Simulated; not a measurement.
# BGeH (singlet): one geometry, many settings at distance B2–H3 = 1.321 Å

Aim: run BGeH (singlet) at one geometry under a spread of methods and options, and see what each costs and gives.

The runs use an electronic-structure code, Gaussian basis; the settings change from run to run.

16 further runs of the same task are left out: 12 that didn't finish, 4 set aside as unsound or not needed.

## 1. What is computed

The geometry derives from a PBE0/def2-TZVP stationary point (not a proven minimum). One bond is set to the value named and the two fragments are kept rigid. No spin-orbit coupling is included. The filled d shell of Ge may be among the frozen orbitals whatever the setting's name suggests; the logs give the count.

3 atoms, charge 0, spin multiplicity 1.

Atoms are counted from 1 here; the program's logs count them from 0.

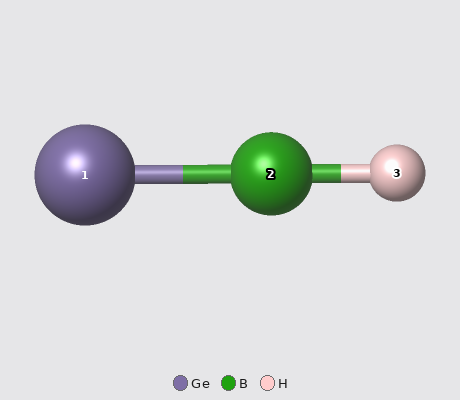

The structure; germanium purple, boron green, hydrogen pink; atoms are numbered from 1 in the order of the file.

## 2. CASSCF(4,3)/6-31G

in.yaml reads:

```yaml
crystal:
  periodic: [false, false, false]
  atoms:
    - {symbol: Ge, position_ang: [0.000000, 0.000000, 1.748873]}
    - {symbol: B, position_ang: [0.000000, 0.000000, -0.213937]}
    - {symbol: H, position_ang: [0.000000, 0.000000, -1.534937]}
basis:
  gaussian: {orbitals: 6-31G}
correlation: {active_space: {window: {electrons: 4, orbitals: 3}, states: [{multiplicity: 1, weights: [0.5, 1, 1, 1]}, {multiplicity: 3, weights: [1]}]}}
scf: {lower_state_search: off}
```

On the command line:

```bash
$ dft run in.yaml --threads 1 --pin off --events-out ev --progress --plain --max-ram 2393MiB
```

Log:

```text
Functional definition: HF
  name "HF"
  cite "Fock, Z. Phys. 61, 126 (1930) doi:10.1007/BF01340294"
  parent pbe
  exchange = exact_x
  correlation = 0
these checks for a lower state are left out or cut short: stability, starts, cluster_reference, orbital_swaps, neighbouring_geometries, increment
668 factors; integrals over basis functions are off by at most 8.8e-8 eV
mean field evaluation 1: about -57147.3543 eV, gradient 8.6e0 eV
mean field evaluation 2: about -57147.3678 eV, gradient 8.6e0 eV
mean field evaluation 4: about -57147.8816 eV, gradient 1.3e0 eV
mean field evaluation 8: about -57147.8971 eV, gradient 6.9e-4 eV
mean field -57147.89710186 eV, -2100.1464822573 hartree, gradient 9.3e-6 eV, S^2 0.000000; 0 other end points of the search recorded, 0 dependent functions left out
reference -57147.89710186 eV, -2100.1464822573 hartree; 19, 19 occupied and 21, 21 virtual orbitals, 668 factors
state -57148.24184480 eV, -2100.1591513266 hartree
state -57148.23794829 eV, -2100.1590081327 hartree
state -57147.63944164 eV, -2100.1370134191 hartree
state -57145.52764840 eV, -2100.0594064490 hartree
state -57148.95429141 eV, -2100.1853332570 hartree
Total energy: -57147.66227826 eV, -2100.1378526491 hartree
Checks for a lower state left out: stability, starts, cluster_reference, orbital_swaps, neighbouring_geometries, increment
```

Run time: 0.42 s. Hardware: 1 thread of Intel Xeon 6975P-C, shared host.

From the report: 9 determinants; active occupations (of the averaged states) 1.77, 1.23, 1.00.

## 3. HF/cc-pVDZ

in.yaml reads:

```yaml
crystal:
  periodic: [false, false, false]
  atoms:
    - {symbol: Ge, position_ang: [0.000000, 0.000000, 1.748873]}
    - {symbol: B, position_ang: [0.000000, 0.000000, -0.213937]}
    - {symbol: H, position_ang: [0.000000, 0.000000, -1.534937]}
basis:
  gaussian: {orbitals: cc-pVDZ, fitting: {mean_field: def2-universal-jkfit}}
magnetization: {spin_polarized: false}
hamiltonian: {xc: hf}
output: {forces: true, orbitals: {seedname: orbitals}}
```

Same command.

Log (excerpt; [...] marks lines left out):

```text
Functional definition: HF
  name "HF"
  cite "Fock, Z. Phys. 61, 126 (1930) doi:10.1007/BF01340294"
  parent pbe
[...]
359 factors; integrals over basis functions are off by at most 3.2e-1 eV
[...]
mean field -57156.60246415 eV, -2100.4663984208 hartree, gradient 1.8e-5 eV, S^2 0.000000; 0 other end points of the search recorded, 0 dependent functions left out
[...]
reference -57156.60246415 eV, -2100.4663984208 hartree; 19, 19 occupied and 27, 27 virtual orbitals, 359 factors
Total energy: -57156.60246415 eV, -2100.4663984208 hartree
Atom 0 at     0.000000     0.000000     1.748873 Å, force     0.000000    -0.000000    -0.119315 eV/Å
Atom 1 at     0.000000     0.000000    -0.213937 Å, force    -0.000000     0.000000    -2.527093 eV/Å
Atom 2 at     0.000000     0.000000    -1.534937 Å, force     0.000000     0.000000     2.646408 eV/Å
Dipole moment:    -0.000000     0.000000    -0.138381 e Å
```

It took 0.18 s on 1 thread of Intel Xeon 6975P-C, shared host.

## 4. MP2 on RHF/STO-3G

in.yaml reads:

```yaml
crystal:
  periodic: [false, false, false]
  atoms:
    - {symbol: Ge, position_ang: [0.000000, 0.000000, 1.748873]}
    - {symbol: B, position_ang: [0.000000, 0.000000, -0.213937]}
    - {symbol: H, position_ang: [0.000000, 0.000000, -1.534937]}
basis:
  gaussian: {orbitals: STO-3G}
magnetization: {spin_polarized: false}
correlation: {method: mp2, electrons: valence}
accuracy: high
output: {forces: true}
```

Same command.

Log (excerpt; [...] marks lines left out):

```text
Functional definition: HF
  name "HF"
  cite "Fock, Z. Phys. 61, 126 (1930) doi:10.1007/BF01340294"
  parent pbe
[...]
318 factors; integrals over basis functions are off by at most 4.5e-9 eV
[...]
mean field -56503.87036272 eV, -2076.4789361311 hartree, gradient 4.5e-8 eV, S^2 0.000000; 5 other end points of the search recorded, 0 dependent functions left out; unrestricted orbitals would lower it
[...]
unrestricted determinant -56504.87584063 eV, -2076.5158867628 hartree, S^2 1.0119
10 core orbitals not correlated: weight in the atoms' cores, before any rotation towards them, 1.000 or more for the frozen orbitals, at most 0.000 for the correlated occupied ones
reference -56503.87036272 eV, -2076.4789361311 hartree; 9, 9 occupied and 5, 5 virtual orbitals, 318 factors
second order -2.38655374 eV of doubles, -0.00000000 eV of singles
[...]
Total energy: -56506.25691646 eV, -2076.5666403634 hartree
Atom 0 at     0.000000     0.000000     1.748873 Å, force    -0.000000     0.000000    -3.151445 eV/Å
Atom 1 at     0.000000     0.000000    -0.213937 Å, force     0.000000    -0.000000    -0.356514 eV/Å
Atom 2 at     0.000000     0.000000    -1.534937 Å, force    -0.000000     0.000000     3.507960 eV/Å
Dipole moment:     0.000000     0.000000    -0.058717 e Å
```

Wall time 0.42 s (1 thread of Intel Xeon 6975P-C, shared host).

## 5. CCSD(T) on RHF/cc-pVTZ-DK

Edit in.yaml of step 4 so:

```diff
@@ -7,6 +7,4 @@
 basis:
-  gaussian: {orbitals: STO-3G}
+  gaussian: {orbitals: cc-pVTZ-DK}
 magnetization: {spin_polarized: false}
-correlation: {method: mp2, electrons: valence}
-accuracy: high
-output: {forces: true}
+correlation: {method: ccsd_t, electrons: valence}
```

Launched as before.

Log (excerpt; [...] marks lines left out):

```text
Functional definition: HF
  name "HF"
  cite "Fock, Z. Phys. 61, 126 (1930) doi:10.1007/BF01340294"
  parent pbe
[...]
543 factors; integrals over basis functions are off by at most 1.3e-3 eV
[...]
mean field -57749.36711107 eV, -2122.2500974048 hartree, gradient 2.1e-6 eV, S^2 0.000000; 3 other end points of the search recorded, 0 dependent functions left out; unrestricted orbitals would lower it
10 core orbitals not correlated: weight in the atoms' cores, before any rotation towards them, 1.000 or more for the frozen orbitals, at most 0.000 for the correlated occupied ones
reference -57749.36711107 eV, -2122.2500974048 hartree; 9, 9 occupied and 68, 68 virtual orbitals, 543 factors
second order -6.73480359 eV of doubles, -0.00000000 eV of singles
cycle   1  -7.06974280 eV  change   -3.3e-1 eV  update   8.8e-2
[...]
cycle  12  -7.48449929 eV  change   -2.8e-6 eV  update   1.1e-5
perturbative correction -0.41345152 eV, -0.0151940631 hartree
Total energy: -57757.26506188 eV, -2122.5403417436 hartree
Relativity: scalar
```

Wall time 2.6 s (1 thread of Intel Xeon 6975P-C, shared host).

From the report: correlation -7.8980 eV; T1 0.014; largest double amplitude 0.14.

## 6. BCCD(T)/cc-pVDZ

Edit in.yaml of step 5 so:

```diff
@@ -7,4 +7,5 @@
 basis:
-  gaussian: {orbitals: cc-pVTZ-DK}
-magnetization: {spin_polarized: false}
-correlation: {method: ccsd_t, electrons: valence}
+  gaussian: {orbitals: cc-pVDZ}
+magnetization: {spin_polarized: true, initial_magnetization: 0}
+hamiltonian: {xc: {name: PBE}}
+correlation: {method: bccd_t, electrons: valence}
```

Launched as before.

Log (excerpt; [...] marks lines left out):

```text
Functional definition: PBE
  name "PBE"
  cite "Perdew, Burke & Ernzerhof, Phys. Rev. Lett. 77, 3865 (1996) doi:10.1103/PhysRevLett.77.3865"
  parent pbe
[...]
506 factors; integrals over basis functions are off by at most 9.9e-4 eV
[...]
mean field -57196.80529981 eV, -2101.9438253809 hartree, gradient 2.0e-6 eV, S^2 1.003824; 11 other end points of the search recorded, 0 dependent functions left out
10 core orbitals not correlated: weight in the atoms' cores, before any rotation towards them, 1.000 or more for the frozen orbitals, at most 0.000 for the correlated occupied ones
reference -57156.85839350 eV, -2100.4758036509 hartree; 9, 9 occupied and 27, 27 virtual orbitals, 506 factors
second order -4.32613818 eV of doubles, -0.46970076 eV of singles
cycle   1  -5.10532454 eV  change   -3.2e-1 eV  update   7.3e-2
[...]
cycle  12  -5.36750563 eV  change    3.1e-6 eV  update   8.1e-6
perturbative correction -0.24167765 eV, -0.0088814898 hartree
WARN: the results are in doubt because among natural orbitals full CI differs from the method by +0.487 eV
Total energy: -57162.46757677 eV, -2100.6819373342 hartree
In doubt: among natural orbitals full CI differs from the method by +0.487 eV
```

Run time: 4.8 s. Hardware: 1 thread of Intel Xeon 6975P-C, shared host.

From the report: ⟨S²⟩ of the determinant 1.004 (pure singlet: 0.00); correlation -5.6092 eV; largest double amplitude 0.13. The determinant is far from a pure spin state, so its energy mixes those of several spin states (harmless only where they are near-degenerate, as at dissociation). The program marks this result as in doubt; its last lines say why.

## 7. MP2 on UHF/aug-cc-pVDZ

Edit in.yaml of step 6 so:

```diff
@@ -7,5 +7,4 @@
 basis:
-  gaussian: {orbitals: cc-pVDZ}
+  gaussian: {orbitals: aug-cc-pVDZ}
 magnetization: {spin_polarized: true, initial_magnetization: 0}
-hamiltonian: {xc: {name: PBE}}
-correlation: {method: bccd_t, electrons: valence}
+correlation: {method: mp2, electrons: outside_noble_gas}
```

Same command.

Log (excerpt; [...] marks lines left out):

```text
Functional definition: HF
  name "HF"
  cite "Fock, Z. Phys. 61, 126 (1930) doi:10.1007/BF01340294"
  parent pbe
[...]
725 factors; integrals over basis functions are off by at most 8.6e-4 eV
[...]
mean field -57157.54183095 eV, -2100.5009195142 hartree, gradient 1.5e-6 eV, S^2 1.014020; 14 other end points of the search recorded, 0 dependent functions left out
15 core orbitals not correlated: weight in the atoms' cores, before any rotation towards them, 0.999 or more for the frozen orbitals, at most 0.000 for the correlated occupied ones
reference -57157.54183095 eV, -2100.5009195142 hartree; 4, 4 occupied and 49, 49 virtual orbitals, 725 factors
second order -3.55081381 eV of doubles, -0.00000000 eV of singles
Total energy: -57161.09264477 eV, -2100.6314095149 hartree
```

Wall time 5.5 s (1 thread of Intel Xeon 6975P-C, shared host).

From the report: ⟨S²⟩ of the determinant 1.014 (pure singlet: 0.00). The determinant is far from a pure spin state, so its energy mixes those of several spin states (harmless only where they are near-degenerate, as at dissociation).

## 8. CASSCF(2,4)/cc-pVDZ

in.yaml reads:

```yaml
crystal:
  periodic: [false, false, false]
  atoms:
    - {symbol: Ge, position_ang: [0.000000, 0.000000, 1.748873]}
    - {symbol: B, position_ang: [0.000000, 0.000000, -0.213937]}
    - {symbol: H, position_ang: [0.000000, 0.000000, -1.534937]}
basis:
  gaussian: {orbitals: cc-pVDZ}
correlation: {active_space: {window: {electrons: 2, orbitals: 4}}}
accuracy: high
scf: {lower_state_search: off}
output: {forces: true}
```

The command is unchanged.

Log (excerpt; [...] marks lines left out):

```text
Functional definition: HF
  name "HF"
  cite "Fock, Z. Phys. 61, 126 (1930) doi:10.1007/BF01340294"
  parent pbe
[...]
875 factors; integrals over basis functions are off by at most 4.4e-9 eV
[...]
mean field -57156.60350072 eV, -2100.4664365140 hartree, gradient 9.3e-8 eV, S^2 0.000000; 0 other end points of the search recorded, 0 dependent functions left out
reference -57156.60350072 eV, -2100.4664365140 hartree; 19, 19 occupied and 27, 27 virtual orbitals, 875 factors
state -57157.45511296 eV, -2100.4977326867 hartree
[...]
Total energy: -57157.45511296 eV, -2100.4977326867 hartree
Atom 0 at     0.000000     0.000000     1.748873 Å, force    -0.000000    -0.000000     0.282141 eV/Å
Atom 1 at     0.000000     0.000000    -0.213937 Å, force     0.000000     0.000000    -2.913127 eV/Å
Atom 2 at     0.000000     0.000000    -1.534937 Å, force     0.000000     0.000000     2.630986 eV/Å
Dipole moment:     0.000000     0.000000    -0.111828 e Å
Checks for a lower state left out: stability, starts, cluster_reference, orbital_swaps, neighbouring_geometries, increment
```

It took 1.3 s on 1 thread of Intel Xeon 6975P-C, shared host.

From the report: 16 determinants; active occupations 0.95, 0.95, 0.05, 0.05.

## 9. MRCISD+Q(4,4)/cc-pVDZ

in.yaml reads:

```yaml
crystal:
  periodic: [false, false, false]
  atoms:
    - {symbol: Ge, position_ang: [0.000000, 0.000000, 1.748873]}
    - {symbol: B, position_ang: [0.000000, 0.000000, -0.213937]}
    - {symbol: H, position_ang: [0.000000, 0.000000, -1.534937]}
basis:
  gaussian: {orbitals: cc-pVDZ, fitting: {mean_field: def2-universal-jkfit}}
correlation: {method: fic_mrcisd_q, electrons: outside_noble_gas, active_space: {window: {electrons: 4, orbitals: 4}}}
```

Launched as before.

Log (excerpt; [...] marks lines left out):

```text
Functional definition: HF
  name "HF"
  cite "Fock, Z. Phys. 61, 126 (1930) doi:10.1007/BF01340294"
  parent pbe
[...]
359 factors; integrals over basis functions are off by at most 3.2e-1 eV
[...]
mean field -57156.60246415 eV, -2100.4663984208 hartree, gradient 4.5e-7 eV, S^2 0.000000; 2 other end points of the search recorded, 0 dependent functions left out; unrestricted orbitals would lower it
reference -57156.60246415 eV, -2100.4663984208 hartree; 19, 19 occupied and 27, 27 virtual orbitals, 359 factors
state -57157.78004003 eV, -2100.5096735362 hartree
contracted CI cycle   1: correlation 0.00000000 eV, 0.0000000000 hartree, residual 1.25e1 eV
contracted CI cycle   2: correlation -3.27962731 eV, -0.1205240806 hartree, residual 2.63e0 eV
contracted CI cycle   3: correlation -3.44571796 eV, -0.1266277994 hartree, residual 8.87e-1 eV
contracted CI cycle   4: correlation -3.46664009 eV, -0.1273966735 hartree, residual 4.08e-1 eV
[...]
contracted CI cycle   6: correlation -3.86614529 eV, -0.1420782190 hartree, residual 4.03e-2 eV
contracted CI cycle   7: correlation -3.86619071 eV, -0.1420798879 hartree, residual 1.56e-2 eV
contracted CI cycle   8: correlation -3.86619718 eV, -0.1420801259 hartree, residual 6.26e-3 eV
contracted CI cycle   9: correlation -3.86619815 eV, -0.1420801614 hartree, residual 2.31e-3 eV
contracted CI cycle  10: correlation -3.86619828 eV, -0.1420801661 hartree, residual 8.34e-4 eV
state -57157.41088695 eV, -2100.4961074109 hartree; corrected -57161.67171512 eV, -2100.6526899581 hartree
state -57157.41088695 eV, -2100.4961074109 hartree; corrected -57161.67171512 eV, -2100.6526899581 hartree
the orbitals are reached from a further start. From the first start the search ends at -57157.78002563 eV, -2100.5096730070 hartree
WARN: the results are in doubt because another end's mean lies 0.369 eV lower, and its corrected mean 0.074 eV higher
Total energy: -57161.67171512 eV, -2100.6526899581 hartree
In doubt: another end's mean lies 0.369 eV lower, and its corrected mean 0.074 eV higher
```

Run time: 1.8 s. Hardware: 1 thread of Intel Xeon 6975P-C, shared host.

From the report: 10 determinants; active occupations 1.99, 1.64, 0.27, 0.10. The program marks this result as in doubt; its last lines say why.

## 10. CASSCF(2,8)/cc-pVDZ

in.yaml reads:

```yaml
crystal:
  periodic: [false, false, false]
  atoms:
    - {symbol: Ge, position_ang: [0.000000, 0.000000, 1.748873]}
    - {symbol: B, position_ang: [0.000000, 0.000000, -0.213937]}
    - {symbol: H, position_ang: [0.000000, 0.000000, -1.534937]}
basis:
  gaussian: {orbitals: cc-pVDZ}
correlation: {active_space: {window: {electrons: 2, orbitals: 8}}}
accuracy: high
```

Same command.

Log (excerpt; [...] marks lines left out):

```text
Functional definition: HF
  name "HF"
  cite "Fock, Z. Phys. 61, 126 (1930) doi:10.1007/BF01340294"
  parent pbe
[...]
875 factors; integrals over basis functions are off by at most 4.4e-9 eV
[...]
mean field -57156.60350072 eV, -2100.4664365140 hartree, gradient 9.3e-8 eV, S^2 0.000000; 2 other end points of the search recorded, 0 dependent functions left out
reference -57156.60350072 eV, -2100.4664365140 hartree; 19, 19 occupied and 27, 27 virtual orbitals, 875 factors
state -57157.52455744 eV, -2100.5002847242 hartree
[...]
Total energy: -57157.52455744 eV, -2100.5002847242 hartree
```

Run time: 6.5 s. Hardware: 1 thread of Intel Xeon 6975P-C, shared host.

From the report: 64 determinants; active occupations 0.95, 0.95, 0.05, 0.05, 0.00, 0.00, 0.00, 0.00.

## 11. All runs side by side

 † marks a result that the program doubts.

```csv
level,correlated,functions,energy (eV),time
"CASSCF(4,3)/6-31G (mean of several states)",,40,-57147.6623,0.42 s
HF/cc-pVDZ,,46,-57156.6025,0.18 s
MP2 on RHF/STO-3G,valence,24,-56506.2569,0.42 s
CCSD(T) on RHF/cc-pVTZ-DK,valence,87,-57757.2651,2.6 s
BCCD(T)/cc-pVDZ (on PBE orbitals) †,valence,46,-57162.4676,4.8 s
MP2 on UHF/aug-cc-pVDZ,outside noble gas,68,-57161.0926,5.5 s
"CASSCF(2,4)/cc-pVDZ",,46,-57157.4551,1.3 s
"MRCISD+Q(4,4)/cc-pVDZ †",outside noble gas,46,-57161.6717,1.8 s
"CASSCF(2,8)/cc-pVDZ",,46,-57157.5246,6.5 s
```

## 12. Outcome

| quantity | value |
| --- | --- |
| runs | 9 |
| quickest | HF/cc-pVDZ, 0.18 s |
| slowest | CASSCF(2,8)/cc-pVDZ, 6.5 s |

In words: Total energies in different bases, with other cores or another treatment of relativity can't be set against each other. CASSCF(2,8)/cc-pVDZ took 36 times as long as HF/cc-pVDZ; the jobs differ in more than the method.
